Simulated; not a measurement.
Single-point calculation, with input and output: Al24As23Se (charge +1) (part 1 of 2)

- system: Al24As23Se (defect cell, 48 atoms in the cell, total charge +1)
- method: DFT, PBEsol, plane waves, PAW, no spin polarisation

The structure derives from a Materials Project entry.

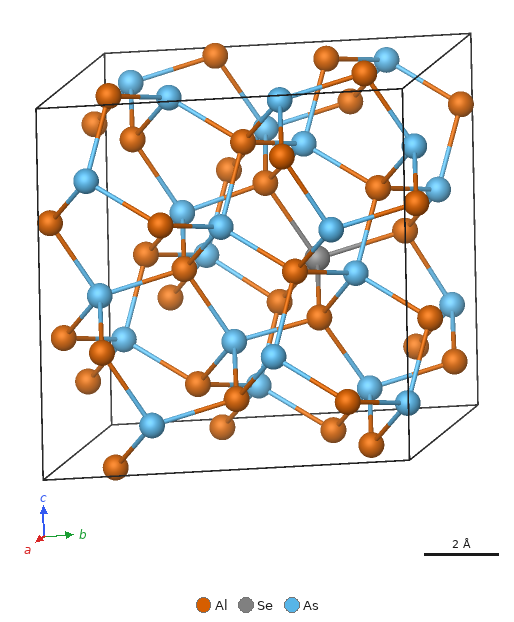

Fig. 1: The input geometry (ball-and-stick view of the cell of the calculation, seen slightly off an axis). An atom can appear more than once, as a periodic image. Near neighbours in the periodic cell (some may lie outside the picture): Al has 3 As at 2.46 to 2.47 Å and 1 Se at 2.57 to 2.58 Å; Al has 4 As at 2.47 to 2.50 Å; Se has 4 Al at 2.57 to 2.58 Å; As has 4 Al at 2.46 to 2.50 Å.

**Input**
```yaml
crystal:
  lattice:
    - [4.0416538597, 7.0003498317, 6.6411715163]
    - [-8.0833077195, 0.0, 6.6411715163]
    - [4.0416538597, -7.0003498317, 6.6411715163]
  atoms:
    - { symbol: Al, position: [0.161801931, 0.4951352643, 0.3284685976] }
    - { symbol: Al, position: [0.5006901723, 0.8340235057, 0.667356839] }
    - { symbol: Al, position: [0.3323954133, 0.6675195967, -0.0006760247] }
    - { symbol: Al, position: [0.3341862634, 0.1659906419, 0.4990620799] }
    - { symbol: Al, position: [0.1663439839, 0.0006215275, 0.8340039476] }
    - { symbol: Al, position: [0.5011096542, 0.3325940477, 0.166456853] }
    - { symbol: Al, position: [0.8326573086, 0.6657287466, 0.5008529301] }
    - { symbol: Al, position: [0.667337281, 0.4996773172, 0.8339548608] }
    - { symbol: Al, position: [-0.0002098137, 0.8344429875, 0.165927381] }
    - { symbol: Al, position: [0.6672881942, 0.0006706143, 0.3330106506] }
    - { symbol: Al, position: [-0.0007392857, 0.3331235197, 0.6677763209] }
    - { symbol: Al, position: [0.8335951681, 0.1669285015, 0.0002618348] }
    - { symbol: Al, position: [0.3348740597, 0.4951971575, 0.6743018521] }
    - { symbol: Al, position: [0.6672519234, 0.8336778928, 0.0004391236] }
    - { symbol: Al, position: [0.5076351854, 0.6682073931, 0.3285304908] }
    - { symbol: Al, position: [0.5003445595, 0.1671057903, 0.8339185901] }
    - { symbol: Al, position: [0.3343378598, 0.001614771, 0.1663685784] }
    - { symbol: Al, position: [0.6682814377, 0.3330352451, 0.5010045264] }
    - { symbol: Al, position: [-0.0002980883, 0.6676711931, 0.8349481043] }
    - { symbol: Al, position: [0.833822027, 0.5003549256, 0.1667995734] }
    - { symbol: Al, position: [0.1618638241, 0.8409685188, 0.5015407264] }
    - { symbol: Al, position: [0.833772457, 0.0005852568, 0.6670112262] }
    - { symbol: Al, position: [0.1670215923, 0.3334662401, 0.0004886937] }
    - { symbol: Al, position: [0.0001329068, 0.1671553604, 0.3336882589] }
    - { symbol: Se, position: [0.2915088617, 0.6248421951, 0.4581755284] }
    - { symbol: As, position: [0.6251610332, 0.9584943665, 0.7918276999] }
    - { symbol: As, position: [0.4570546713, 0.7922287126, 0.1243189662] }
    - { symbol: As, position: [0.4588953792, 0.2909856329, 0.623721338] }
    - { symbol: As, position: [0.291828779, 0.1254580226, 0.9579754431] }
    - { symbol: As, position: [0.6250462433, 0.457126922, 0.2925753151] }
    - { symbol: As, position: [0.9576522996, 0.7903880046, 0.6255620459] }
    - { symbol: As, position: [0.7913087765, 0.6251621123, 0.9587913559] }
    - { symbol: As, position: [0.1259086485, 0.9583795767, 0.2904602553] }
    - { symbol: As, position: [0.7921246892, 0.1246421098, 0.4584954457] }
    - { symbol: As, position: [0.1237935887, 0.4592419818, 0.79171291] }
    - { symbol: As, position: [0.958586197, 0.2919195303, 0.1252528637] }
    - { symbol: As, position: [0.4588387927, 0.6255807678, 0.7912834168] }
    - { symbol: As, position: [0.79159701, 0.9586965663, 0.1250285309] }
    - { symbol: As, position: [0.6246167501, 0.7921721261, 0.4589141012] }
    - { symbol: As, position: [0.625363233, 0.2916951976, 0.9582636767] }
    - { symbol: As, position: [0.4590753072, 0.1250717127, 0.2915314835] }
    - { symbol: As, position: [0.7917383794, 0.4581981501, 0.6257419739] }
    - { symbol: As, position: [0.1248648168, 0.7924086406, 0.958405046] }
    - { symbol: As, position: [0.9579113424, 0.6267930147, 0.2922268728] }
    - { symbol: As, position: [0.2922474345, 0.9579500834, 0.6255054594] }
    - { symbol: As, position: [0.9583618642, 0.1249303433, 0.7920298996] }
    - { symbol: As, position: [0.2934596814, 0.4588935395, 0.1245780091] }
    - { symbol: As, position: [0.1255602061, 0.2912446758, 0.4601263481] }
  host:
    lattice:
      - [4.0416538597, 0.0, 0.0]
      - [-2.0208269299, 3.5001749158, 0.0]
      - [0.0, 0.0, 6.6411715163]
    atoms:
      - { symbol: Al, position: [0.3333333333, 0.6666666667, 0.0006951204] }
      - { symbol: Al, position: [0.6666666667, 0.3333333333, 0.5006951204] }
      - { symbol: As, position: [0.3333333333, 0.6666666667, 0.3753048796] }
      - { symbol: As, position: [0.6666666667, 0.3333333333, 0.8753048796] }
total_charge: 1
basis:
  xc_grid: 2
kpoints:
  mp_grid: { grid: [2, 2, 2], shift: [0.5, 0.5, 0.5] }
hamiltonian:
  xc: pbesol
scf:
  occupations: { method: gaussian, width: 0.01 }
  mixing: { algorithm: anderson, beta: 0.7, ndim: 2 }
output:
  forces: true
  eigenvalues: true
```

Run on 4 threads of Arm Neoverse N1, 16 GiB of memory available, shared host.

Launch command:
```bash
dft run input.yaml --threads 4 --pin off --max-ram 8192MiB --backend cpu --events-out ev --progress --plain --runs-dir out
```

**Output**
```
Engine: dft, aarch64-unknown-linux-gnu
Pseudopotentials: kind: paw
Pseudopotential: Al, paw, valence charge 3, recommended cutoff 420 eV (normal), Al.paw
Pseudopotential: Se, paw, valence charge 16, recommended cutoff 420 eV (normal), Se.paw
Pseudopotential: As, paw, valence charge 15, recommended cutoff 420 eV (normal), As.paw
Functional definition: PBEsol
  exchange = pbesol_x
  correlation = pbesol_c
Crystal: 48 atoms, lattice volume = 1127.392 Å³
Basis set: ecut = 420 eV, 22043 PW (Γ), exchange–correlation on 144×144×144 points (8 copies of the dense FFT grid, shifted against one another)
Bands: 264, of which v1, the nominal top of the filled ones, is band 216 counted from 1 (215 counted from 0)
Symmetry: 3 space group operations
Space group: R3 (ITA 146), of the structure as read, at distance tolerance 1.0e-4 Å
k-points: 2 of 8 (time reversal used)
Non-local potential: Al, projectors of the file, l = 0: 2, l = 1: 2, l = 2: 1
Non-local potential: Se, projectors of the file, l = 0: 2, l = 1: 2, l = 2: 3, l = 3: 1
Non-local potential: As, projectors of the file, l = 0: 2, l = 1: 2, l = 2: 3, l = 3: 1
PAW form: soft (Blöchl's): semilocal exchange-correlation on the pseudo side does not see the compensation charge
PAW frozen core: Al, regenerated for the run's functional, and the local potential with it (the file was generated under x = pbe(κ = 0.804, μ = 0.2195149727645171), c = pbe(β = 0.06672455060314922))
PAW frozen core: Se, regenerated for the run's functional, and the local potential with it (the file was generated under x = pbe(κ = 0.804, μ = 0.2195149727645171), c = pbe(β = 0.06672455060314922))
PAW frozen core: As, regenerated for the run's functional, and the local potential with it (the file was generated under x = pbe(κ = 0.804, μ = 0.2195149727645171), c = pbe(β = 0.06672455060314922))
PAW one-centre angular grid: Al, 110 points (default); XC on 64 Gauss nodes
PAW one-centre angular grid: Se, 590 points (default); XC on 64 Gauss nodes
PAW one-centre angular grid: As, 590 points (default); XC on 64 Gauss nodes
Initial density: superposition of atomic densities (neutral atoms scaled as one to the charged cell's electrons: chi_scale 0, normalization atom), corrected by the library's trained network
Initial wavefunctions: pseudopotential atomic-orbital guess
Functional: x = pbesol(κ = 0.804, μ = 0.12345679012345678), c = pbesol(β = 0.046)
SCF iter   1: F=—  HF=-128740.667232 eV  |F-HF|=—  |Δ(HF+E_count)|=         —  Δρ=4.59e-3  dr2=2.47e-1  ethr=1.77e-3  ⟨swp⟩=6.5  Hψ=2093  notcnv=0  defer=26
preconditioner: auto → Resta (q_TF=auto, 2.325 Å⁻¹)  ε∞=4.5  [insulator: Δε(μ)=1.882 eV  Ē_g=8.244 eV  σ=0.010 eV  W_gap=1.00  n_scr=232 (ndim 2)  ℏωp=15.3 eV  f_vac=0.020  D(μ)=0.00/eV (n_scr^D=0)  ε∞_Penn≈4.5]
SCF iter   2: F=—  HF=-128740.574549 eV  |F-HF|=—  |Δ(HF+E_count)|=   9.27e-2  Δρ=1.59e-3  dr2=2.19e-2  ethr=5.72e-5  ⟨swp⟩=3.5  Hψ=1046  notcnv=0  defer=82  κ⁻¹=1.0e0(r=1)
SCF iter   3: F=—  HF=-128740.565600 eV  |F-HF|=—  |Δ(HF+E_count)|=   8.95e-3  Δρ=6.02e-4  dr2=3.48e-3  ethr=5.06e-6  ⟨swp⟩=2.0  Hψ=892  notcnv=0  defer=54  κ⁻¹=1.0e0(r=1)
automatic band count: iteration 3 solves 250 bands in place of 264: the levels show a gap, and the empty bands left out lie too high to hold charge; the band table lists the bands solved (type scf.n_extra_bands for more)
SCF iter   4: F=—  HF=-128740.566131 eV  |F-HF|=—  |Δ(HF+E_count)|=   5.30e-4  Δρ=3.27e-4  dr2=1.50e-3  ethr=8.06e-7  ⟨swp⟩=2.0  Hψ=892  notcnv=0  defer=54  κ⁻¹=1.0e0(r=1)
SCF iter   5: F=—  HF=-128740.564173 eV  |F-HF|=—  |Δ(HF+E_count)|=   1.96e-3  Δρ=8.45e-5  dr2=1.15e-4  ethr=3.46e-7  ⟨swp⟩=2.0  Hψ=892  notcnv=0  defer=54  κ⁻¹=1.0e0(r=1)
SCF iter   6: F=—  HF=-128740.564199 eV  |F-HF|=—  |Δ(HF+E_count)|=   2.66e-5  Δρ=4.36e-5  dr2=3.86e-5  ethr=2.66e-8  ⟨swp⟩=2.0  Hψ=829  notcnv=0  defer=54  κ⁻¹=1.0e0(r=1)
SCF iter   7: F=—  HF=-128740.564408 eV  |F-HF|=—  |Δ(HF+E_count)|=   2.09e-4  Δρ=1.54e-5  dr2=4.32e-6  ethr=8.94e-9  ⟨swp⟩=2.0  Hψ=868  notcnv=0  defer=54  κ⁻¹=1.0e0(r=1)
SCF iter   8: F=—  HF=-128740.564407 eV  |F-HF|=—  |Δ(HF+E_count)|=   1.66e-6  Δρ=8.56e-6  dr2=1.38e-6  ethr=1.00e-9  ⟨swp⟩=2.0  Hψ=878  notcnv=0  defer=54  κ⁻¹=1.0e0(r=1)
SCF iter   9: F=—  HF=-128740.564405 eV  |F-HF|=—  |Δ(HF+E_count)|=   1.50e-6  Δρ=4.00e-6  dr2=3.40e-7  ethr=3.20e-10  ⟨swp⟩=2.0  Hψ=878  notcnv=0  defer=54  κ⁻¹=1.0e0(r=1)
SCF iter  10: F=—  HF=-128740.564405 eV  |F-HF|=—  |Δ(HF+E_count)|=   2.47e-7  Δρ=2.49e-6  dr2=1.42e-7  ethr=2.31e-11  ⟨swp⟩=11.5  Hψ=1993  notcnv=0  κ⁻¹=1.0e0(r=1)
SCF iter  11: F=-128740.564406 eV  HF=-128740.564406 eV  |F-HF|=5.18e-8  |Δ(HF+E_count)|=   1.51e-7  Δρ=1.15e-6  dr2=2.46e-8  ethr=2.31e-11  ⟨swp⟩=4.0  Hψ=1471  notcnv=0
SCF 1 converged in 11 iterations: F = -128740.564406 eV  dr2 = 2.46e-8
  greatest PAW one-centre occupation: 1.000 electrons in one spin orbital (limit 2), on the Se atom at site 24 (counted from 0), in its partial waves of l = 2
```

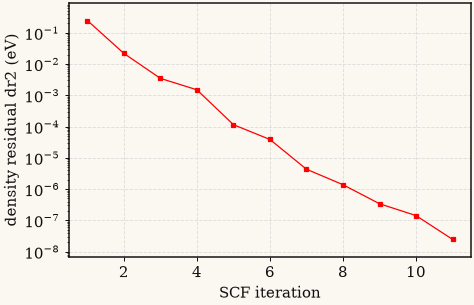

Fig. 2: Convergence of the self-consistent field: density residual dr2 against the SCF iteration. The residual falls at every step.

```
SCF converged after 11 iterations
Stability not checked: this state was not tested for a lower state beside it, because the mixer in use, unlike msr1, does not test its closes by its own steps (another_mixer; see scf.mixing.algorithm and scf.lower_state_search)
Free energy (F): -128740.564406 eV
Harris-Foulkes:  -128740.564406 eV  (|F-HF|=5.18e-8)
Internal energy: -128740.564406 eV  (E = F + TS)
E sigma→0 (E₀):  -128740.564406 eV
Fermi energy:    6.712929 eV
--- Per-component energies (eV) ---
  E_band       = -6729.903272
  E_kinetic    = 3022.375619
  E_local      = -52129.973812  (includes V_loc(G=0)·N_el)
  E_nonlocal   = -15711.848629
  E_hartree    = 27629.247717
  E_xc         = -2837.207525
  E_vxc        = -2594.435938  (∫ρ·V_xc dr)
  E_paw        = -54031.492378  (= ΣΔE_a)
  E_vpaw       = 5425.505564  (= ΣTr[D̂ρ^β])
  E_aug_tail   = -0.000461  (compensation charges beyond the density's cutoff)
  E_ewald      = -34705.360584
  E_core_change = 23.695647  (= ΣΔE_core)
  E_smearing   = -0.000000  (= −TS)
  E_closure    = -0.000000  (closes the sum)
  E_deformation_potential = 12.487286  (in the stress; not in F)
  Σ components = -128740.564406   (vs F -128740.564406, Δ=0.00e0)
```
